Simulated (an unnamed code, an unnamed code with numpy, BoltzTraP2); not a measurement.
# Carriers in RaF2, part 2 of 2

Wanted: the gap, valleys, effective masses and constant-relaxation-time transport of RaF2.

unnamed code; DFT PBEsol, scalar-relativistic, plane waves, PAW.

So far. Step 3 (Run at the given cell): At this level the gap is 5.97 eV on the k-mesh of the self-consistent run, which can miss the band edges. Step 4 (Bands over the whole zone): On this path the gap is indirect, 5.94 eV, with the valence top between K and Γ and the conduction bottom at Γ. The least direct gap is 6.11 eV.

The database entry behind the starting cell is an old determination (1936), so it need not match the best structure at ambient conditions.

## (7) Curvature at the band edges

Central differences along 13 directions give the curvature at each extremum. Two step lengths are used, which the caption names.

Contents of input.yaml:

```yaml
crystal:
  lattice:
    - [0.0, 3.184, 3.184]
    - [3.184, 0.0, 3.184]
    - [3.184, 3.184, 0.0]
  atoms:
    - { symbol: Ra, position: [0.0, 0.0, 0.0] }
    - { symbol: F, position: [0.25, 0.25, 0.25] }
    - { symbol: F, position: [0.75, 0.75, 0.75] }
kpoints:
  mp_grid: { grid: [6, 6, 6] }
hamiltonian:
  xc: pbesol
scf:
  occupations: { method: gaussian, width: 0.01 }
  n_extra_bands: 9
output:
  eigenvalues: true
  eigenstates:
    kpoints:
      - [0.0, 0.0, 0.0]
      - [0.0, 0.004053995, 0.004053995]
      - [0.004053995, 0.0, 0.004053995]
      - [0.004053995, 0.004053995, 0.0]
      - [0.002866607, 0.002866607, 0.005733214]
      - [-0.002866607, 0.002866607, 0.0]
      - [0.002866607, 0.005733214, 0.002866607]
      - [-0.002866607, 0.0, 0.002866607]
      [... 98 more points cut here ...]
checkpoint:
  read: start.run
  write: ck
  compress: false
  write_wavefunctions: false
  write_every: 100000
```

Launch:

```console
> dft run input.yaml --threads 4 --pin off --max-ram 9216MiB --backend cpu --events-out ev --progress --plain --runs-dir out
```

Numbers of over 12 decimals in the logs are rounded to 6 here.

The program printed:

```text
[...]
Crystal: 3 atoms, lattice volume = 64.558 Å³
Basis set: ecut = 540 eV, 1837 PW (Γ)
Bands: 26, of which v1, the nominal top of the filled ones, is band 17 counted from 1 (16 counted from 0)
Symmetry: 48 space group operations
[...]
k-points: 16 of 216
[...]
SCF iter   3: F=-16792.041653 eV  HF=-16792.041653 eV  |F-HF|=2.91e-11  |Δ(HF+E_count)|=  2.18e-10  Δρ=6.03e-7  dr2=2.77e-10  ethr=3.82e-12  ⟨swp⟩=1.0  Hψ=1072  notcnv=0
SCF 1 converged in 3 iterations: F = -16792.041653 eV  dr2 = 2.77e-10
[...]
SCF converged after 3 iterations
Free energy (F): -16792.041653 eV
[...]
Internal energy: -16792.041653 eV  (E = F + TS)
E sigma→0 (E₀):  -16792.041653 eV
Fermi energy:    7.622459 eV
[...]
--- Band table (eV; the first three rows and the last of 16) ---
  k-point 0: bands = [... 13 lower, 3.1845, 4.4930, 4.4930, 4.4930, 10.6069, 14.3775, 14.3775, 16.4907, ... 5 higher]
  k-point 1: bands = [... 13 lower, 3.4773, 4.2962, 4.4855, 4.4855, 11.2816, 14.2844, 14.2844, 16.0760, ... 5 higher]
  k-point 2: bands = [... 13 lower, 3.9367, 4.1174, 4.5019, 4.5019, 12.5994, 14.1958, 14.1958, 14.9489, ... 5 higher]
  k-point 15: bands = [... 13 lower, 4.2838, 4.3145, 4.3770, 4.4455, 12.0357, 14.3666, 15.1077, 15.6390, ... 5 higher]
```

The job ended after 2.7 s (4 threads of Arm Neoverse V2, shared host; peak memory 0.45 GiB).

This step gave:

| Item | Value |
| --- | --- |
| gap | 5.941 eV |
| least direct gap at the extrema | 6.114 eV |

Principal masses from central differences at 0.008 and 0.03 1/Å; none where several bands meet, where no mass tensor could be fitted or where the gap at the point is too small for a parabola. Band extrema:

| band | point | k1 | k2 | k3 | valleys in the zone | degeneracy | E - E_VBM (eV) | direct gap there (eV) | m1 (m_e) | m2 (m_e) | m3 (m_e) | DOS mass of one valley (m_e) | conductivity mass (m_e) | non-parabolicity (1/eV) |
| --- | --- | --- | --- | --- | --- | --- | --- | --- | --- | --- | --- | --- | --- | --- |
| conduction | Γ | 0 | 0 | 0 | 1 | 1 | 5.941 | 6.114 | 0.412 | 0.412 | 0.412 | 0.412 | 0.412 | - |
| valence | Γ-K 0.65 | 0 | 0.2441 | -0.2441 | 12 | 1 | 0 | 8.042 | 2.44 | 3.02 | 7.57 | 3.82 | 3.43 | - |

Cartesian directions of the cell. Directional masses, by row:

| band | point | branch from the edge | offset from the edge (eV) | m along 100 (m_e) | m along 010 (m_e) | m along 001 (m_e) | m along 110 (m_e) | m along 101 (m_e) | m along 011 (m_e) | m along 111 (m_e) |
| --- | --- | --- | --- | --- | --- | --- | --- | --- | --- | --- |
| conduction | Γ | 1 | 0 | 0.412 | 0.412 | 0.412 | 0.412 | 0.412 | 0.412 | 0.412 |
| valence | Γ-K 0.65 | 1 | 0 | 3.02 | 3.69 | 3.69 | 3.32 | 3.32 | 7.58 | 5.04 |

The band alignment (eV, zero at the valence-band maximum):

|  | energy (eV) |
| --- | --- |
| conduction Γ | 5.94 |
| valence Γ-K 0.65 | 0.00 |

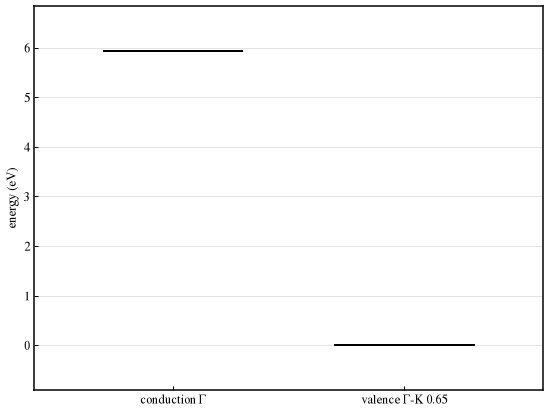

Band alignment.

The refined gap is 5.941 eV, 28 meV under the value on the ground-state mesh, which misses an extremum. Spin–orbit coupling is left out, and with these heavy atoms it can move the edges and change the masses.

## (8) Boltzmann transport at constant relaxation time

Boltzmann transport with one relaxation time: doping only moves the chemical potential, and τ drops out of the Seebeck and Hall coefficients.

This step: DFT PBEsol, scalar-relativistic, plane waves, PAW (unnamed code with numpy post-processing).

Numbers from this step:

- hole density-of-states mass at 300 K: 23.4 m_e, all valleys
- electron density-of-states mass at 300 K: 0.415 m_e, all valleys; rough where light
- gap used: 5.941 eV

Rigid bands, constant relaxation time; rows that the mesh does not resolve are left out; x, y and z agree. Transport, by row, the first 40 of 47 rows:

| T (K) | doping (cm^-3, + holes) | mu - E_VBM (eV) | S x (uV/K) | sigma/tau x (1/(Ω m s)) | kappa_e/tau x (W/(m K s)) | S² sigma/tau x (W/(m K² s)) | R_H, B along z (cm³/C) | Lorenz number (1e-8 V²/K²) | conductivity mass (m_e) | minority/majority carriers | mean S with tau ~ 1/DOS (uV/K) |
| --- | --- | --- | --- | --- | --- | --- | --- | --- | --- | --- | --- |
| 200 | -1.00e21 | 6.73 | -11.2 | 5.44e19 | 2.59e14 | 6.89e9 | -0.00617 | 2.38 | 0.518 | 3.70e-170 | -3.6 |
| 200 | -3.00e20 | 6.317 | -17.1 | 1.85e19 | 8.96e13 | 5.41e9 | -0.0208 | 2.42 | 0.456 | 3.20e-159 | -6.2 |
| 200 | -1.00e20 | 6.125 | -39.3 | 6.48e18 | 3.08e13 | 1.00e10 | -0.0625 | 2.37 | 0.435 | 6.50e-154 | -24.3 |
| 200 | -3.00e19 | 6.022 | -82.4 | 1.98e18 | 8.89e12 | 1.35e10 | -0.209 | 2.24 | 0.426 | 8.60e-151 | -58.3 |
| 200 | -3.00e18 | 5.942 | -236.8 | 2.03e17 | 7.75e11 | 1.14e10 | -2.08 | 1.91 | 0.416 | 8.80e-148 | -195.4 |
| 200 | -1.00e18 | 5.92 | -327.5 | 6.80e16 | 2.53e11 | 7.29e9 | -6.22 | 1.86 | 0.414 | 9.50e-147 | -283.3 |
| 200 | -1.00e17 | 5.879 | -524 | 6.81e15 | 2.51e10 | 1.87e9 | -62.2 | 1.84 | 0.414 | 1.00e-144 | -478.5 |
| 200 | 1.00e17 | 0.1649 | 1043 | 6.99e14 | 2.13e9 | 7.60e8 | 53.9 | 1.53 | 4.03 | 1.00e-144 | 993.2 |
| 200 | 1.00e18 | 0.1252 | 844.5 | 6.99e15 | 2.13e10 | 4.99e9 | 5.39 | 1.53 | 4.03 | 1.00e-146 | 794.8 |
| 200 | 3.00e18 | 0.1063 | 749.9 | 2.10e16 | 6.40e10 | 1.18e10 | 1.8 | 1.53 | 4.03 | 1.20e-147 | 700.1 |
| 200 | 1.00e19 | 0.0855 | 646.1 | 6.99e16 | 2.13e11 | 2.92e10 | 0.539 | 1.53 | 4.03 | 1.00e-148 | 596.4 |
| 200 | 3.00e19 | 0.0665 | 551.6 | 2.10e17 | 6.40e11 | 6.38e10 | 0.18 | 1.53 | 4.03 | 1.20e-149 | 501.9 |
| 200 | 1.00e20 | 0.0455 | 448.1 | 6.98e17 | 2.13e12 | 1.40e11 | 0.0539 | 1.53 | 4.04 | 1.00e-150 | 398.8 |
| 200 | 3.00e20 | 0.0258 | 354.2 | 2.09e18 | 6.39e12 | 2.62e11 | 0.0179 | 1.53 | 4.04 | 1.10e-151 | 305.8 |
| 200 | 1.00e21 | 0.0026 | 252.8 | 6.92e18 | 2.13e13 | 4.42e11 | 0.00535 | 1.54 | 4.07 | 8.50e-153 | 207.1 |
| 300 | -1.00e21 | 6.729 | -13.6 | 5.40e19 | 3.91e14 | 9.95e9 | -0.00622 | 2.41 | 0.522 | 2.60e-113 | -4.8 |
| 300 | -3.00e20 | 6.316 | -28.1 | 1.85e19 | 1.33e14 | 1.46e10 | -0.0208 | 2.4 | 0.457 | 7.50e-106 | -11.8 |
| 300 | -1.00e20 | 6.123 | -57.5 | 6.47e18 | 4.48e13 | 2.14e10 | -0.0625 | 2.31 | 0.435 | 3.90e-102 | -36.5 |
| 300 | -3.00e19 | 6.017 | -116.2 | 1.98e18 | 1.26e13 | 2.68e10 | -0.209 | 2.11 | 0.426 | 7.70e-100 | -85.4 |
| 300 | -1.00e19 | 5.964 | -191.2 | 6.68e17 | 3.95e12 | 2.44e10 | -0.626 | 1.97 | 0.422 | 1.80e-98 | -152.8 |
| 300 | -3.00e18 | 5.924 | -287.1 | 2.02e17 | 1.14e12 | 1.66e10 | -2.08 | 1.89 | 0.42 | 2.90e-97 | -244.3 |
| 300 | -1.00e18 | 5.893 | -379.4 | 6.73e16 | 3.77e11 | 9.69e9 | -6.24 | 1.87 | 0.419 | 2.90e-96 | -335.1 |
| 300 | -1.00e17 | 5.832 | -576.8 | 6.74e15 | 3.75e10 | 2.24e9 | -62.4 | 1.85 | 0.418 | 3.00e-94 | -531.8 |
| 300 | 1.00e17 | 0.265 | 1082 | 6.29e14 | 2.32e9 | 7.37e8 | 53.1 | 1.23 | 4.48 | 3.00e-94 | 1040 |
| 300 | 1.00e18 | 0.2055 | 883.6 | 6.29e15 | 2.32e10 | 4.91e9 | 5.31 | 1.23 | 4.48 | 3.00e-96 | 841.2 |
| 300 | 3.00e18 | 0.1771 | 789 | 1.89e16 | 6.97e10 | 1.17e10 | 1.77 | 1.23 | 4.48 | 3.40e-97 | 746.6 |
| 300 | 1.00e19 | 0.1459 | 685.2 | 6.29e16 | 2.32e11 | 2.95e10 | 0.53 | 1.23 | 4.48 | 3.00e-98 | 642.8 |
| 300 | 3.00e19 | 0.1175 | 590.6 | 1.89e17 | 6.97e11 | 6.58e10 | 0.177 | 1.23 | 4.48 | 3.40e-99 | 548.2 |
| 300 | 1.00e20 | 0.0862 | 486.9 | 6.28e17 | 2.32e12 | 1.49e11 | 0.053 | 1.23 | 4.49 | 3.00e-100 | 444.7 |
| 300 | 3.00e20 | 0.0572 | 392.5 | 1.88e18 | 6.96e12 | 2.89e11 | 0.0176 | 1.23 | 4.5 | 3.30e-101 | 350.7 |
| 300 | 1.00e21 | 0.0241 | 289.5 | 6.19e18 | 2.31e13 | 5.19e11 | 0.00527 | 1.24 | 4.55 | 2.70e-102 | 249 |
| 400 | -1.00e21 | 6.728 | -17.5 | 5.38e19 | 5.20e14 | 1.64e10 | -0.00623 | 2.42 | 0.523 | 7.70e-85 | -6.3 |
| 400 | -3.00e20 | 6.314 | -37.7 | 1.85e19 | 1.75e14 | 2.62e10 | -0.0208 | 2.37 | 0.458 | 4.20e-79 | -17.4 |
| 400 | -1.00e20 | 6.12 | -75.3 | 6.46e18 | 5.78e13 | 3.66e10 | -0.0625 | 2.24 | 0.436 | 3.50e-76 | -49.3 |
| 400 | -3.00e19 | 6.011 | -144.2 | 1.98e18 | 1.61e13 | 4.11e10 | -0.208 | 2.04 | 0.427 | 2.80e-74 | -109.2 |
| 400 | -1.00e19 | 5.951 | -225.3 | 6.64e17 | 5.13e12 | 3.37e10 | -0.626 | 1.93 | 0.424 | 4.80e-73 | -184.5 |
| 400 | -3.00e18 | 5.901 | -323.8 | 2.00e17 | 1.51e12 | 2.10e10 | -2.08 | 1.88 | 0.423 | 6.70e-72 | -280.1 |
| 400 | -1.00e18 | 5.861 | -416.9 | 6.68e16 | 4.98e11 | 1.16e10 | -6.25 | 1.86 | 0.422 | 6.50e-71 | -372.2 |
| 400 | -1.00e17 | 5.781 | -614.6 | 6.68e15 | 4.96e10 | 2.52e9 | -62.5 | 1.86 | 0.422 | 6.70e-69 | -569.5 |
| 400 | 1.00e17 | 0.3696 | 1105 | 5.56e14 | 2.24e9 | 6.80e8 | 52 | 1.01 | 5.06 | 6.70e-69 | 1071 |

Mean of the diagonal. Table of Seebeck coefficient by p-type doping:

| p-type doping (cm^-3) | 200 K (μV/K) | 300 K (μV/K) | 400 K (μV/K) |
| --- | --- | --- | --- |
| 1.0e17 | 1043 | 1082 | 1105 |
| 1.0e18 | 844 | 884 | 907 |
| 3.0e18 | 750 | 789 | 812 |
| 1.0e19 | 646 | 685 | 708 |
| 3.0e19 | 552 | 591 | 614 |
| 1.0e20 | 448 | 487 | 510 |
| 3.0e20 | 354 | 392 | 415 |
| 1.0e21 | 253 | 290 | 312 |

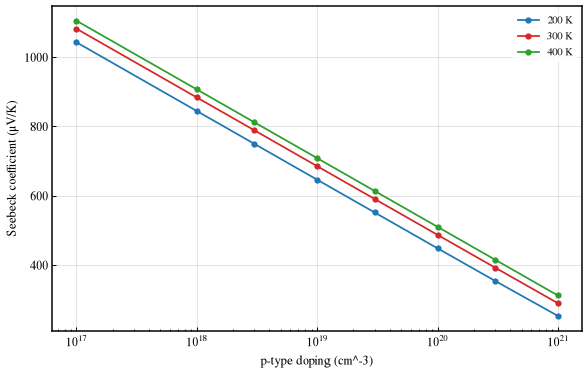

Seebeck coefficient, plotted against p-type doping.

The density of states has structure finer than the step of the table below, so its rows give means over 0.5 eV, whole bins alone (the curve runs from -1.5 to 7.42 eV). Peaks (eV: height): -1.06: 9.71, -0.90: 8.92, -0.34: 11.0, -0.10: 20.3.

Density of states against energy, zero at the valence-band maximum; means over each step:

| energy (eV) | density of states (states/eV/cell) |
| --- | --- |
| -1.0 | 7.49 |
| -0.5 | 7.17 |
| 0.0 | 7.59 |
| 0.5 | 0 |
| 1.0 | 0 |
| 1.5 | 0 |
| 2.0 | 0 |
| 2.5 | 0 |
| 3.0 | 0 |
| 3.5 | 0 |
| 4.0 | 0 |
| 4.5 | 0 |
| 5.0 | 0 |
| 5.5 | 0 |
| 6.0 | 0.0284 |
| 6.5 | 0.106 |
| 7.0 | 0.237 |

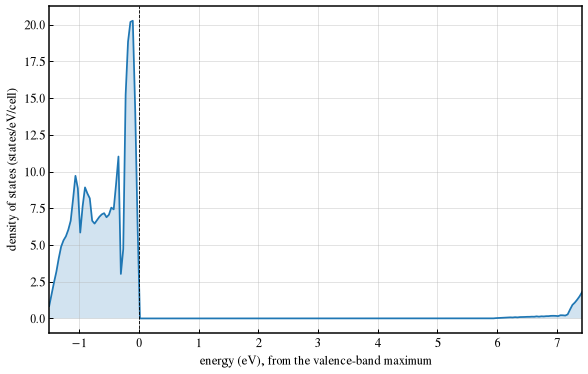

Density of states against energy.

Settings: bands on 12×12×12 points, 491 star functions (5 a point), sums on 77×77×77; no shift of the gap.

The thermal density-of-states mass of electrons, 0.41 mₑ, agrees with 0.41 mₑ from the curvature and the valley count.

## (9) BoltzTraP2

A public code on the same bands checks the own sums.

This step: DFT PBEsol, scalar-relativistic, plane waves, PAW; rigid bands, constant relaxation time (BoltzTraP2 26.3.1).

Launch:

```console
> btp2 -vv -n 4 interpolate -m 5 -e -0.18 -E 0.18 boltztrap.boltztrap
> btp2 -vv -n 4 integrate interpolation.bt2 200:401:100
```

The program printed:

```text
[... loader messages cut ...]
INFO    │ successfully loaded a VASP calculation
INFO    │ Fermi energy: 0.280634
INFO    │ Number of independent second-order linear response tensors: 1
INFO    │ Nvalence (before BANDANA) = 34.0
INFO    │ BANDANA output
INFO    │ 11 0.113355 0.134948 True
INFO    │ 12 0.117029 0.156328 True
INFO    │ 13 0.117029 0.158812 True
INFO    │ 14 0.136788 0.165116 True
INFO    │ 15 0.160338 0.169271 True
INFO    │ 16 0.160338 0.171469 True
INFO    │ 17 0.389797 0.497817 True
INFO    │ Nvalence (after BANDANA chops off low and high lying bands) = 12.0
INFO    │ there are 72 irreducible k points in the input
INFO    │ 360 irreducible k points have been requested
INFO    │ 48 unique rotations
INFO    │ 17280 total k points in the sphere
INFO    │ 469 irreducible k points have been generated
INFO    │ the interpolation took 0.0423 s
INFO    │ about to save the results to <dir>
INFO    │ saving the results took 0.0252 s
INFO    │ successfully loaded a BT2 calculation
INFO    │ Fermi energy: 0.280634
INFO    │ sucessfully loaded interpolation.bt2
INFO    │ rebuilding the bands took 0.154 s
INFO    │ computing the DOS took 0.119 s
INFO    │ smoothing the DOS took 0.000557 s
INFO    │ Temperatures: [200. 300. 400.]
INFO    │ Fermi level from DFT: 0.280634
INFO    │ Refined Fermi level: 0.280666
INFO    │ Intrinsic chemical potential for each T: [0.2806662 0.2806662 0.2806662]
INFO    │ Chemical potentials: [0.12528162 0.12559808 0.12591455 ... 0.48478647 0.48510293 0.4854194 ]
INFO    │ computing the FD moments took 0.357 s
INFO    │ trace output file: interpolation.trace
INFO    │ conductivity/seebeck output file: interpolation.condtens
INFO    │ Hall coefficient output file: interpolation.halltens
INFO    │ JSON output file: interpolation.btj
```

It took 3.6 s on 4 threads; peak memory 0.45 GiB.

Resolved: 1.6 or more steps of the interpolation mesh to the thermal or Fermi wavevector, and some 400 points in the thermal shell; interpolated between the rows of .condtens and .halltens to the stated doping; x, y and z agree. Transport, by row:

| T (K) | doping (cm^-3, + holes) | mu - E_VBM (eV) | S x (uV/K) | sigma/tau x (1/(Ω m s)) | kappa_e/tau x (W/(m K s)) | R_H xyz, B along z (cm³/C) | resolved by the mesh |
| --- | --- | --- | --- | --- | --- | --- | --- |
| 200 | -1.00e21 | 6.73 | 0.1 | 4.68e19 | 2.68e14 | -0.00719 | no |
| 200 | -3.00e20 | 6.318 | -21.4 | 2.15e19 | 7.86e13 | -0.0179 | no |
| 200 | -1.00e20 | 6.124 | -18.8 | 6.38e18 | 3.10e13 | -0.0635 | no |
| 200 | -3.00e19 | 6.021 | -61.7 | 1.96e18 | 9.04e12 | -0.212 | no |
| 200 | -1.00e19 | 5.973 | -157.7 | 6.29e17 | 2.67e12 | -0.667 | no |
| 200 | -1.00e18 | 5.918 | -316.5 | 6.67e16 | 2.68e11 | -6.35 | no |
| 200 | 1.00e18 | 0.1252 | 844.2 | 7.01e15 | 2.13e10 | 5.4 | yes |
| 200 | 1.00e19 | 0.0855 | 645.9 | 7.01e16 | 2.14e11 | 0.54 | yes |
| 200 | 3.00e19 | 0.0665 | 551.3 | 2.10e17 | 6.42e11 | 0.18 | yes |
| 200 | 1.00e20 | 0.0455 | 447.8 | 7.00e17 | 2.14e12 | 0.0539 | yes |
| 200 | 3.00e20 | 0.0259 | 353.9 | 2.10e18 | 6.41e12 | 0.0179 | yes |
| 200 | 1.00e21 | 0.0026 | 252.6 | 6.93e18 | 2.13e13 | 0.00535 | yes |
| 300 | -1.00e21 | 6.73 | -16 | 4.96e19 | 4.24e14 | -0.00677 | no |
| 300 | -3.00e20 | 6.316 | -28.3 | 1.97e19 | 1.20e14 | -0.0195 | no |
| 300 | -1.00e20 | 6.123 | -51.6 | 6.40e18 | 4.67e13 | -0.0632 | no |
| 300 | -3.00e19 | 6.017 | -113.3 | 1.95e18 | 1.32e13 | -0.213 | no |
| 300 | -1.00e19 | 5.964 | -192.6 | 6.52e17 | 3.87e12 | -0.641 | no |
| 300 | -1.00e18 | 5.891 | -376.3 | 6.54e16 | 3.87e11 | -6.43 | no |
| 300 | 1.00e18 | 0.2055 | 883.5 | 6.30e15 | 2.33e10 | 5.31 | yes |
| 300 | 1.00e19 | 0.146 | 685.1 | 6.30e16 | 2.33e11 | 0.531 | yes |
| 300 | 3.00e19 | 0.1175 | 590.5 | 1.89e17 | 6.98e11 | 0.177 | yes |
| 300 | 1.00e20 | 0.0862 | 486.8 | 6.29e17 | 2.33e12 | 0.053 | yes |
| 300 | 3.00e20 | 0.0572 | 392.4 | 1.88e18 | 6.97e12 | 0.0177 | yes |
| 300 | 1.00e21 | 0.0241 | 289.4 | 6.20e18 | 2.31e13 | 0.00527 | yes |
| 400 | -1.00e21 | 6.729 | -21.4 | 5.16e19 | 5.53e14 | -0.0065 | yes |
| 400 | -3.00e20 | 6.315 | -37.3 | 1.89e19 | 1.68e14 | -0.0203 | no |
| 400 | -1.00e20 | 6.121 | -73.8 | 6.45e18 | 5.85e13 | -0.0625 | no |
| 400 | -3.00e19 | 6.011 | -144.7 | 1.96e18 | 1.64e13 | -0.211 | no |
| 400 | -1.00e19 | 5.95 | -225.6 | 6.53e17 | 5.13e12 | -0.636 | no |
| 400 | -1.00e18 | 5.86 | -415.9 | 6.53e16 | 5.04e11 | -6.39 | no |
| 400 | 1.00e18 | 0.2902 | 906.5 | 5.57e15 | 2.21e10 | 5.2 | yes |
| 400 | 1.00e19 | 0.2109 | 708.3 | 5.57e16 | 2.23e11 | 0.52 | yes |
| 400 | 3.00e19 | 0.1729 | 613.6 | 1.67e17 | 6.71e11 | 0.173 | yes |
| 400 | 1.00e20 | 0.1313 | 509.9 | 5.56e17 | 2.24e12 | 0.052 | yes |
| 400 | 3.00e20 | 0.0929 | 415.3 | 1.66e18 | 6.71e12 | 0.0173 | yes |
| 400 | 1.00e21 | 0.0497 | 311.8 | 5.47e18 | 2.22e13 | 0.00515 | yes |

Where its mesh resolves the carriers it lies within 4 µV/K of the own sums, in the mean over directions.

## (10) What came out

```json
{
 "gap": "5.941 eV, indirect",
 "valence-band maximum": "Γ–K at 0.65",
 "conduction-band minimum": "Γ",
 "electron masses (mₑ)": "0.412, 0.412, 0.412",
 "hole masses (mₑ)": "2.44, 3.02, 7.57",
 "hole valleys": "12",
 "Seebeck coefficient at 300 K, n-type 1e19 cm⁻³ (x, y, z)": "-191, -191, -191 µV/K",
 "Seebeck coefficient at 300 K, p-type 1e19 cm⁻³ (x, y, z)": "685, 685, 685 µV/K"
}
```

What this shows: RaF2 has an indirect gap of 5.94 eV at this level, from Γ–K at 0.65 to Γ, with conductivity masses of 0.41 mₑ (from the curvature) for electrons and 3.4 mₑ for holes. The conduction valley is nearly isotropic. At 1e20 cm⁻³ and 300 K the power factor over τ is larger for holes, by a factor of 7.0; equal relaxation times are assumed, which favours heavy bands. BoltzTraP2 and the finer own interpolation differ by 0 µV/K in the median over 19 shared points, 4 at most. Between 1e17 and 1e18 cm⁻³ the Seebeck coefficient of holes falls by 198 µV/K, the (k/e) ln 10 = 198 µV/K a decade of a non-degenerate gas. At 300 K and 1e18 cm⁻³ the holes give a Lorenz number of 1.23e-8 V²/K², against 1.86e-8 for one parabolic band: bands that are flat along one direction or narrow against kT pull it down (1.49e-8 in two dimensions). Holes this heavy tend to trap themselves as small polarons, for which band transport fails. Holes in wide-gap halides tend to trap themselves and hop, and such crystals are hard to dope, so the p-type rows are formal. Semilocal functionals usually give gaps that are too small, and light masses that are too light along with them. Spin–orbit coupling is left out, which can shift and split bands of the heavier elements. Heavy hole masses rest on level differences of a few meV, which the changing plane-wave count disturbs at this cutoff; they can be off by a quarter.

[Launcher and loader lines and one remark on files are left out of these logs.]

[Logs are printed without paths, hosts, clocks, repeated set-up lines and the standing remarks that a program may print on its own settings, such as how far it seeks lower states.]

[Hosts, paths, dates, database ids (printed as entryN), source tags and the programs' standing remarks are cut or masked in the printed files.]
